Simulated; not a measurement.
# Zn₂SeS: how the gap follows the volume

Zn₂SeS, trigonal, space group R3m (No. 160), a = 3.881 Å and c = 19.029 Å. The volume was set and the cell shape and atoms relaxed; bands by Quantum ESPRESSO with PBEsol. The gap is that between the band edges, searched over the whole zone.

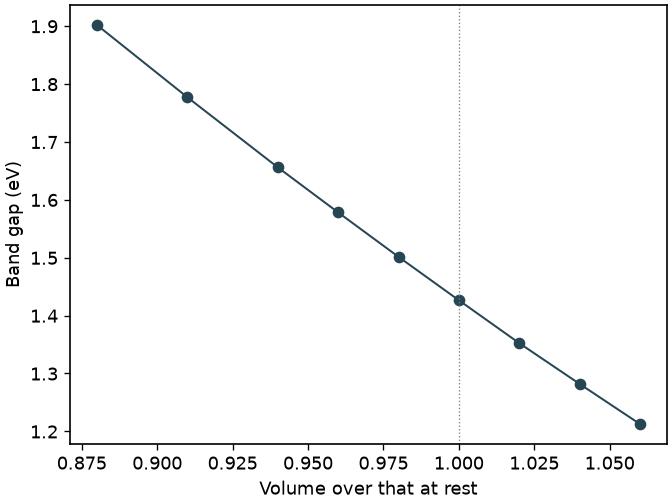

Around the cell at rest the gap narrows as the crystal expands: dE_g/d(ln V) is −3.7 eV, or 52 meV/GPa. The gap is direct, at Γ, at every volume shown. Gaps from PBEsol tend to fall short of measured ones. The runs have no spin–orbit coupling. Whether Zn₂SeS takes this structure at room conditions isn't tested here.

Values given without a source come from calculations.

Wall times in the study that this comes from, which may hold more runs than are used here (Quantum ESPRESSO's pw.x, PBEsol, Zn2SeS, 4 atoms, cutoff 45 Ry), all on 4 MPI ranks of Arm Neoverse V1, shared host:

| run | k-mesh | dense mesh | runs | wall time |
| --- | --- | --- | --- | --- |
| SCF | 6×6×6 | – | 2 | 38 to 59 s each |
| cell relaxation | 6×6×6 | – | 10 | 1.7 to 5.2 min each |
| states at fixed density | 12×12×12 | 12×12×12 | 9 | 2.7 to 2.9 min each |
| bands at fixed density | – | – | 18 | 50 s to 1.9 min each |

Each time is that of one step. Some steps read the files of earlier runs, which need not all be listed here.

[This study's Quantum ESPRESSO runs used version 7.5.]
